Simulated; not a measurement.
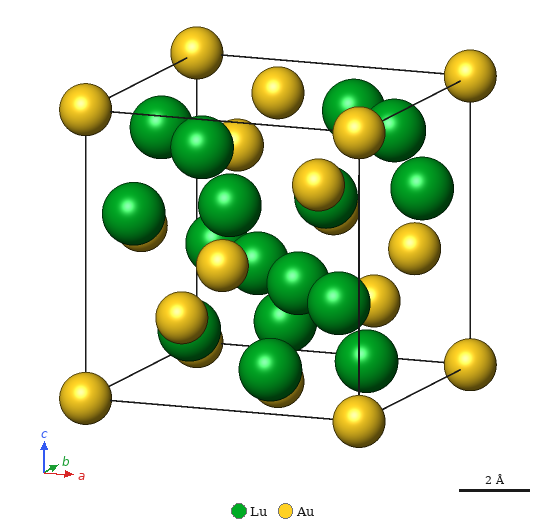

This spheres-only model is shown slightly off an axis. Lines trace the edges of the conventional unit cell. Cell: a = 8.44 Å, b = 8.44 Å, c = 8.44 Å, α = 90.00°, β = 90.00°, γ = 90.00°.

The model was built from a structure type filled with these elements by a generator (whether the compound takes this form wasn't checked). Earlier steps of the study may have refined or changed the cell and positions. An electronic-structure calculation with the program was run on it.

Q: Describe the crystal.

A: The formula is Lu2Au. The structure has Fd-3m (No. 227) symmetry and a face-centred cubic lattice. Its structure type: cubic Laves phase (C15, MgCu₂ type). In the cell are 16 Lu, 8 Au, which makes 8 formula units. The neighbours of Lu are six Lu and six Au (about 3.0 Å to Lu, 3.5 Å to Au). Au is coordinated by twelve Lu at about 3.5 Å.

Level of theory and settings: DFT PBE, scalar-relativistic, plane waves, PAW, E_cut = 420 eV, k-points about 0.16 Å⁻¹ apart, Gaussian smearing of 0.1 eV, no spin polarisation.

Q: Is the electronic structure metallic or gapped?

A: A metal: bands cross the Fermi level.

Q: What charge does Bader's analysis assign to each element?

A: Lu +0.62 e; Au -1.24 e.

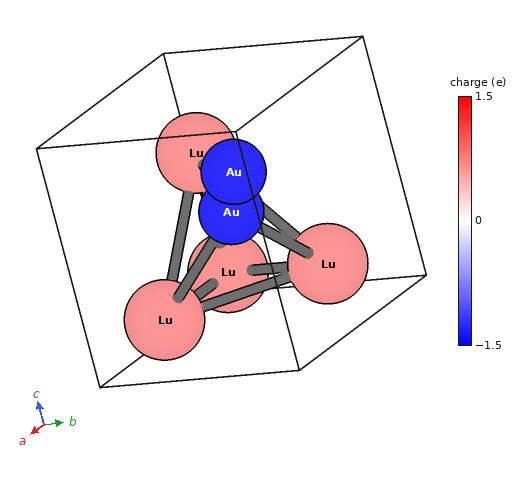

The atoms coloured by those charges. The run's cell of 6 atoms is drawn, so axes and origin can differ from the first picture.

Q: Is the structure relaxed at this level of theory?

A: Yes. All forces vanish to within 0.01 eV/Å. The pressure is 0.0 GPa, close to zero.

Timing: the PBE single point behind this (6 atoms in its input) took 79 s (wall time) on one thread of Intel Xeon 6975P-C (Granite Rapids), with a peak memory of 0.9 GiB. Launch command: `dft run input.yaml --threads 1 --pin off --max-ram 2048MiB --backend cpu --events-out ev --progress --plain --runs-dir out`. The host was shared, and the program was a development build.
